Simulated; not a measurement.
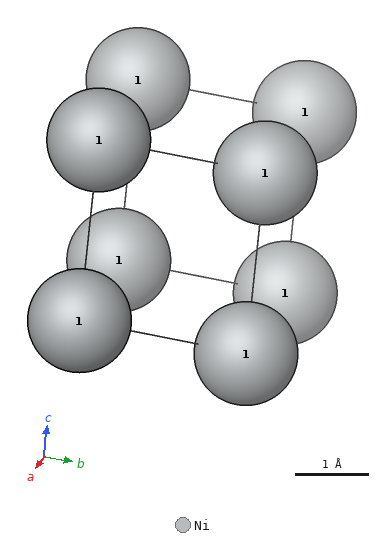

Fig. 1: The structure (spheres-only view of the reduced cell, seen slightly off an axis; atoms are numbered from 1 in the order of the input).

**Field-gradient calculation of Ni**

Ni (I4/mmm, 1 atom in the cell), computed with DFT, PBE, PAW with the program's default frozen-core files, scalar-relativistic, spin-polarised.

The structure derives from an entry of the Crystallography Open Database. It belongs to a series of runs on one base structure; here: equal xx and yy strain of +2 %, PAW files. Figures and captions count atoms from 1; the log counts them from 0 in places.

## Input file
```yaml
crystal:
  lattice:
    - [0.0, 1.803309, 1.76795]
    - [1.803309, 0.0, 1.76795]
    - [1.803309, 1.803309, 0.0]
  atoms:
    - { symbol: Ni, position: [0.0, 0.0, 0.0], spin: 1.5 }
magnetization:
  spin_polarized: true
kpoints:
  mp_grid: { grid: [20, 20, 20] }
scf:
  occupations: { method: fermi_dirac, width: 0.05 }
hamiltonian:
  xc: pbe
  pseudopotentials: { kind: paw }
output:
  forces: true
  stress: true
  eigenvalues: true
  efg: { contact_densities: true }
  write_density: true
  write_potential: true
  elf: true
  volumetric_format: npy
```

Hardware: 1 thread of Arm Neoverse V2, 112 GiB of memory available, shared host.

Run as:
```bash
dft run input.yaml --threads 1 --pin off --max-ram 3072MiB --backend cpu --events-out ev --progress --plain --runs-dir out
```

## The program's output
```
Engine: dft, aarch64-unknown-linux-gnu
Pseudopotentials: kind: paw
Pseudopotential: Ni, paw, valence charge 18, recommended cutoff 420 eV (normal), Ni.paw
Functional definition: PBE
  parameter kappa = 0.804
  parameter beta = 0.06672455060314922
  exchange = pbe_x(kappa = kappa, mu = beta*pi^2/3)
  correlation = pbe_c(beta = beta)
Crystal: 1 atoms, lattice volume = 11.498 Å³
Basis set: ecut = 420 eV, 241 PW (Γ), exchange–correlation on 36×36×36 points (8 copies of the dense FFT grid, shifted against one another)
Bands: 14, of which v1, the nominal top of the filled ones, is band 9 counted from 1 (8 counted from 0)
Symmetry: 16 space group operations
Space group: I4/mmm (ITA 139), of the structure as read, at distance tolerance 2.3e-5 Å
Magnetic group: BNS 139.531 (UNI 1191), of the structure as read, at distance tolerance 2.3e-5 Å
k-points: 641 of 8000
Non-local potential: Ni, projectors of the file, l = 0: 3, l = 1: 2, l = 2: 3, l = 3: 1
PAW form: soft (Blöchl's): semilocal exchange-correlation on the pseudo side does not see the compensation charge
PAW one-centre angular grid: Ni, 590 points (default); XC on 64 Gauss nodes
Initial density: superposition of atomic densities (chi_scale 0.1, normalization cell)
Starting moments: Σ|m| = 1.5 μB on 1 of 1 site
Initial wavefunctions: pseudopotential atomic-orbital guess
Functional: x = pbe(κ = 0.804, μ = 0.2195149727645171), c = pbe(β = 0.06672455060314922)
iter 1 solved again at ethr=2.82e-3 eV; its pass at ethr=3.10e-3 eV (dr2=5.07e-1 eV) is discarded
SCF iter   1: F=—  HF=-5839.050943 eV  |F-HF|=—  |Δ(HF+E_count)|=         —  Δρ=9.53e-2 (↑9.53e-2 ↓3.18e-2)  dr2=5.11e-1  dr2_m=3.42e-1  M=0.918 μB ∫|m|=0.988 μB  β_m=0.30  ethr=2.82e-3  ⟨swp⟩=1.0  Hψ=122735  notcnv=0
Mixer restart at iter 1: flushing history
preconditioner: auto → none  [metal: Δε(μ)=0.003 eV  Ē_g=15.332 eV  σ=0.050 eV  W_gap=0.02  n_scr=0 (ndim 8)  ℏωp=34.6 eV  f_vac=0.000  D(μ)=1.43/eV (n_scr^D=14)]
SCF iter   2: F=—  HF=-5838.956348 eV  |F-HF|=—  |Δ(HF+E_count)|=   9.46e-2  Δρ=8.71e-2 (↑2.84e-2 ↓8.71e-2)  dr2=2.57e-1  dr2_m=3.16e-1  M=0.816 μB ∫|m|=0.888 μB  β_m=0.31  ethr=2.82e-3  ⟨swp⟩=2.2  Hψ=30120  notcnv=0
SCF iter   3: F=—  HF=-5839.250195 eV  |F-HF|=—  |Δ(HF+E_count)|=   2.94e-1  Δρ=4.61e-2 (↑3.77e-2 ↓4.61e-2)  dr2=4.97e-3  dr2_m=1.82e-1  M=0.806 μB ∫|m|=0.886 μB  β_m=0.19  ethr=1.43e-3  ⟨swp⟩=2.9  Hψ=39331  notcnv=0  defer=531
SCF iter   4: F=—  HF=-5839.494629 eV  |F-HF|=—  |Δ(HF+E_count)|=   2.44e-1  Δρ=3.38e-2 (↑2.93e-2 ↓3.38e-2)  dr2=1.63e-3  dr2_m=1.04e-1  M=0.750 μB ∫|m|=0.837 μB  β_m=0.25  ethr=2.76e-5  ⟨swp⟩=2.1  Hψ=34991  notcnv=0  defer=535
SCF iter   5: F=—  HF=-5839.688703 eV  |F-HF|=—  |Δ(HF+E_count)|=   1.94e-1  Δρ=1.61e-2 (↑1.61e-2 ↓8.78e-3)  dr2=3.10e-3  dr2_m=1.58e-2  M=0.678 μB ∫|m|=0.775 μB  β_m=0.55  ethr=9.04e-6  ⟨swp⟩=2.4  Hψ=38801  notcnv=0  defer=535
SCF iter   6: F=—  HF=-5839.708651 eV  |F-HF|=—  |Δ(HF+E_count)|=   1.99e-2  Δρ=4.48e-3 (↑4.48e-3 ↓3.25e-3)  dr2=1.22e-4  dr2_m=1.57e-3  M=0.644 μB ∫|m|=0.742 μB  β_m=0.45  ethr=9.04e-6  ⟨swp⟩=2.2  Hψ=33972  notcnv=0  defer=561
SCF iter   7: F=—  HF=-5839.707846 eV  |F-HF|=—  |Δ(HF+E_count)|=   8.05e-4  Δρ=1.52e-3 (↑9.60e-4 ↓1.52e-3)  dr2=3.86e-4  dr2_m=1.45e-5  M=0.648 μB ∫|m|=0.747 μB  β_m=0.72  ethr=6.78e-7  ⟨swp⟩=2.3  Hψ=29881  notcnv=0  defer=540
SCF iter   8: F=—  HF=-5839.708518 eV  |F-HF|=—  |Δ(HF+E_count)|=   6.72e-4  Δρ=7.01e-4 (↑7.01e-4 ↓5.06e-4)  dr2=2.62e-6  dr2_m=3.82e-5  M=0.646 μB ∫|m|=0.745 μB  β_m=0.68  ethr=6.78e-7  ⟨swp⟩=2.3  Hψ=29509  notcnv=0  defer=556
SCF iter   9: F=—  HF=-5839.708523 eV  |F-HF|=—  |Δ(HF+E_count)|=   4.93e-6  Δρ=1.82e-4 (↑1.82e-4 ↓3.74e-5)  dr2=2.12e-6  dr2_m=9.61e-7  M=0.646 μB ∫|m|=0.745 μB  β_m=0.84  ethr=1.46e-8  ⟨swp⟩=1.6  Hψ=21976  notcnv=0  defer=556
SCF iter  10: F=—  HF=-5839.708524 eV  |F-HF|=—  |Δ(HF+E_count)|=   1.32e-6  Δρ=1.32e-5 (↑1.23e-5 ↓1.32e-5)  dr2=2.85e-8  dr2_m=4.31e-9  M=0.646 μB ∫|m|=0.745 μB  β_m=0.92  ethr=1.18e-8  ⟨swp⟩=2.1  Hψ=23943  notcnv=0  defer=557
SCF iter  11: F=-5839.708524 eV  HF=-5839.708524 eV  |F-HF|=2.30e-9  |Δ(HF+E_count)|=   1.19e-9  Δρ=4.17e-6 (↑3.07e-6 ↓4.17e-6)  dr2=3.36e-9  dr2_m=1.35e-10  M=0.646 μB ∫|m|=0.745 μB  ethr=1.58e-10  ⟨swp⟩=7.2  Hψ=99027  notcnv=0
SCF 1 converged in 11 iterations: F = -5839.708524 eV  dr2 = 3.36e-9
  greatest PAW one-centre occupation: 1.001 electrons in one spin orbital (limit 2), on the Ni atom at site 0 (counted from 0), in its partial waves of l = 1
```

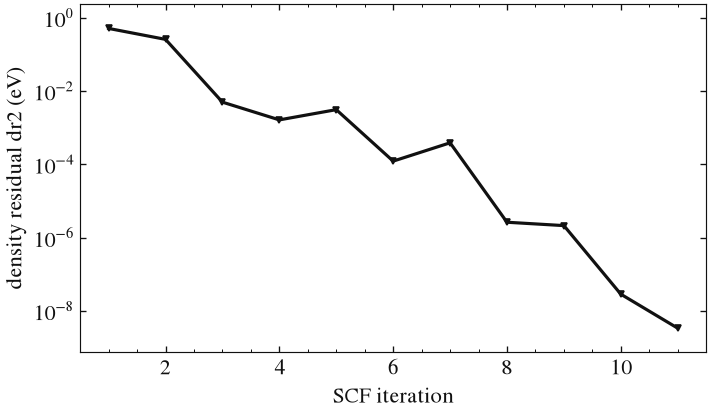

Fig. 2: Convergence of the self-consistent field: density residual dr2 against the SCF iteration. The residual comes down, with one marked jump up, by a factor of about 3, at step 7.

```
SCF converged after 11 iterations
Magnetization: 0.6463 μB (9.3232 up, 8.6768 down)
Absolute magnetization: 0.7462 μB (∫|ρ↑−ρ↓|, with the PAW one-centre terms)
Spin contamination: 0.0081 ħ² per cell (⟨S²⟩ above its minimum at these occupations)
Per-site moments (μB) at R_I (Å): [(0.6883318874057333, 1.0417214067280738)]
Free energy (F): -5839.708524 eV
Harris-Foulkes:  -5839.708524 eV  (|F-HF|=2.30e-9)
Internal energy: -5839.693763 eV  (E = F + TS)
E sigma→0 (E₀):  -5839.701144 eV
Entropy (-TS):   -0.014761 eV (-14.761 meV/atom)
Fermi energy:    16.960499 eV
--- Per-component energies (eV) ---
  E_band       = -304.310638
  E_kinetic    = 281.069374
  E_local      = -3527.926287  (includes V_loc(G=0)·N_el)
  E_nonlocal   = 636.145742
  E_hartree    = 1470.540953
  E_xc         = -84.244975
  E_vxc        = -108.594030  (∫ρ·V_xc dr)
  E_paw        = -1630.189558  (= ΣΔE_a)
  E_vpaw       = -526.083363  (= ΣTr[D̂ρ^β])
  E_aug_tail   = 0.000470  (compensation charges beyond the density's cutoff)
  E_ewald      = -2985.089481
  E_smearing   = -0.014761  (= −TS)
  E_closure    = 0.000000  (closes the sum)
  Σ components = -5839.708524   (vs F -5839.708524, Δ=0.00e0)
--- Forces (eV/Å), atoms counted from 1 ---
  atom   1  Ni     0.00000000     0.00000000     0.00000000
  max |Σ_I F_I| component: 3.70e-32 eV/Å
--- Stress (GPa, compression-positive) ---
      -10.084837       0.000000       0.000000
        0.000000     -10.084837       0.000000
        0.000000       0.000000      -8.130937
  P = ⅓ Tr σ = -9.4335 GPa (-94.335 kbar)
--- PAW observables at the nuclei: V_zz in 10²¹ V/m², potentials from the cell's mean, atoms counted from 1 ---
  atom   1  Ni V_zz =    -0.114278   η = 0.0000   by run symmetry: allowed
            electrostatic potential = -3574.795549 V   contact ρ = 130405.537583 e/Å³   contact ρ_s (e/Å³): all electrons -1.437724, valence +0.567058
--- Band table (eV; the first three rows and the last of 1282) ---
  k-point 0 ↑: bands = ["-86.6372", "-46.9196", "-46.9196", "-46.9115", "8.2121", "14.5825", "14.5825", "14.6916", "15.6619", "15.7844", "40.0012", "43.4527", "43.4527", "43.6364"]
  k-point 1 ↑: bands = ["-86.6366", "-46.9230", "-46.9203", "-46.9131", "8.3062", "14.5715", "14.6031", "14.6996", "15.6544", "15.7746", "39.6675", "42.1717", "43.1721", "43.2986"]
  k-point 2 ↑: bands = ["-86.6347", "-46.9346", "-46.9224", "-46.9158", "8.5855", "14.5210", "14.6584", "14.7412", "15.6379", "15.7505", "38.1037", "41.1167", "42.6119", "42.7484"]
  k-point 640 ↓: bands = ["-85.7363", "-46.2444", "-46.1483", "-46.1483", "12.9430", "13.6099", "17.0166", "17.3442", "17.3442", "19.5204", "26.2068", "30.8707", "30.8707", "35.7230"]
```

## File rho_z.tsv
```
# z_ang	rho[e/angstrom^3]	rho_spin[e/angstrom^3]
# format = dft-planar-average/11
# lattice	0.000000000	1.803309000	1.767950000
# lattice	1.803309000	0.000000000	1.767950000
# lattice	1.803309000	1.803309000	0.000000000
# sites	1
# site	28	0.000000000	0.000000000	0.000000000
0.000000	4.393771e0	1.979446e-1
0.141681	3.973968e0	1.732682e-1
0.283363	2.978574e0	1.192068e-1
0.425044	1.925953e0	6.904188e-2
0.566725	1.148300e0	3.576891e-2
0.708407	6.850610e-1	1.600022e-2
0.850088	4.422066e-1	4.485615e-3
0.991769	3.263544e-1	-2.180703e-3
1.133451	2.784464e-1	-5.481973e-3
1.275132	2.661510e-1	-6.355814e-3
1.416813	2.784464e-1	-5.481973e-3
1.558495	3.263544e-1	-2.180703e-3
1.700176	4.422066e-1	4.485615e-3
1.841857	6.850610e-1	1.600022e-2
1.983539	1.148300e0	3.576891e-2
2.125220	1.925953e0	6.904188e-2
2.266901	2.978574e0	1.192068e-1
2.408583	3.973968e0	1.732682e-1
```

## File v_z.tsv
```
# z_ang	v_es[eV]	v_tot_up[eV]	v_tot_dn[eV]
# format = dft-planar-average/11
# xc	pbe
# density_cutoff_ev	1680
# datasets	Ni=:simpson_from_first_knot:soft
# lattice	0.000000000	1.803309000	1.767950000
# lattice	1.803309000	0.000000000	1.767950000
# lattice	1.803309000	1.803309000	0.000000000
# sites	1
# site	28	0.000000000	0.000000000	0.000000000
0.000000	-2.925086e0	-1.740525e1	-1.734995e1
0.141681	-2.307317e0	-1.665830e1	-1.661107e1
0.283363	-5.228826e-1	-1.450453e1	-1.447474e1
0.425044	2.240049e0	-1.118442e1	-1.117149e1
0.566725	5.672617e0	-7.068810e0	-7.071226e0
0.708407	9.339363e0	-2.650562e0	-2.676833e0
0.850088	1.270842e1	1.452948e0	1.379821e0
0.991769	1.527219e1	4.620083e0	4.480636e0
1.133451	1.670530e1	6.438653e0	6.242087e0
1.275132	1.710398e1	6.968403e0	6.750197e0
1.416813	1.670530e1	6.438653e0	6.242087e0
1.558495	1.527219e1	4.620083e0	4.480636e0
1.700176	1.270842e1	1.452948e0	1.379821e0
1.841857	9.339363e0	-2.650562e0	-2.676833e0
1.983539	5.672617e0	-7.068810e0	-7.071226e0
2.125220	2.240049e0	-1.118442e1	-1.117149e1
2.266901	-5.228826e-1	-1.450453e1	-1.447474e1
2.408583	-2.307317e0	-1.665830e1	-1.661107e1
```

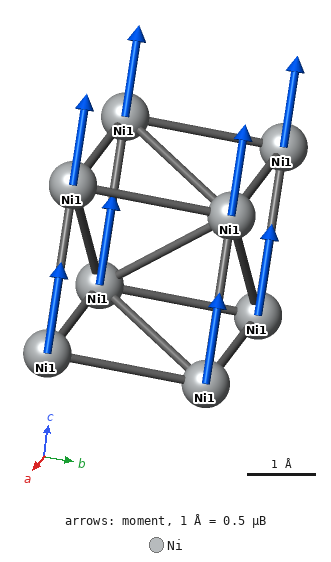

Fig. 3: Magnetic moments of the sites as blue arrows (ball-and-stick view of the reduced cell, seen at an oblique angle; atoms are numbered from 1 in the order of the input); small moments hardly show. The run is collinear, so the axis drawn is arbitrary. Site moments: Ni1 (0.69 μB). They are counted near the atoms and needn't add up to the moment of the cell.

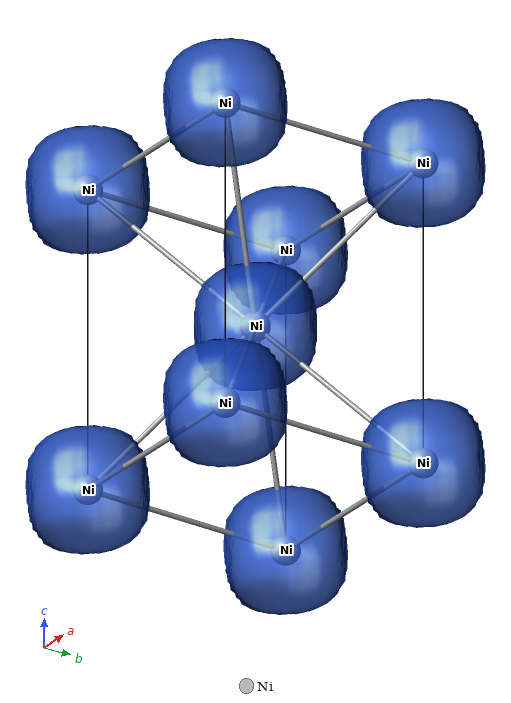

Fig. 4: Isosurface of the spin density (up minus down) at +0.1 e/Å³ (blue), seen at an oblique angle. Sticks mark near contacts. The outline is the cell set on symmetry axes. The cell of the calculation (1 atoms) carries 0.6 μB net. Core electrons are frozen (PAW), so the fields are smoothed inside the atomic spheres.

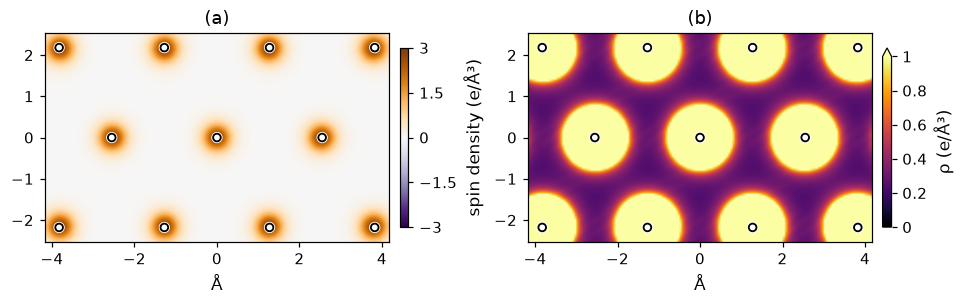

Fig. 5: (a) magnetisation density (up minus down); (b) valence electron density on the (101̄) plane of the conventional cell. Circles mark the nuclei in the plane (Ni). Ni–Ni (2.53 Å): ρ is about 0.3 e/Å³ halfway. Away from the nuclei the density in this plane falls to 0.24 e/Å³ at its lowest. The cell of the calculation (1 atoms) carries 0.6 μB net.

## Results in brief

| quantity | value |
| --- | --- |
| outcome | converged |
| space group (tolerance 0.01 Å) | I4/mmm (139) |
| electrons treated | 18 |
| free energy | −5839.7085 eV |
| Fermi energy | 16.960 eV |
| net moment of the cell | 0.65 μB |
| integrated absolute moment | 0.75 μB |
| pressure | −9.43 GPa |
| field gradient V_zz (10²¹ V/m²) | Ni −0.11 |
| largest force (length of the vector) | under 0.001 eV/Å |
| wall time | 25 s |
| peak memory | 0.48 GiB |

## Remarks

The cell is under a tension of 9.4 GPa at this level, so it is not at its equilibrium volume.
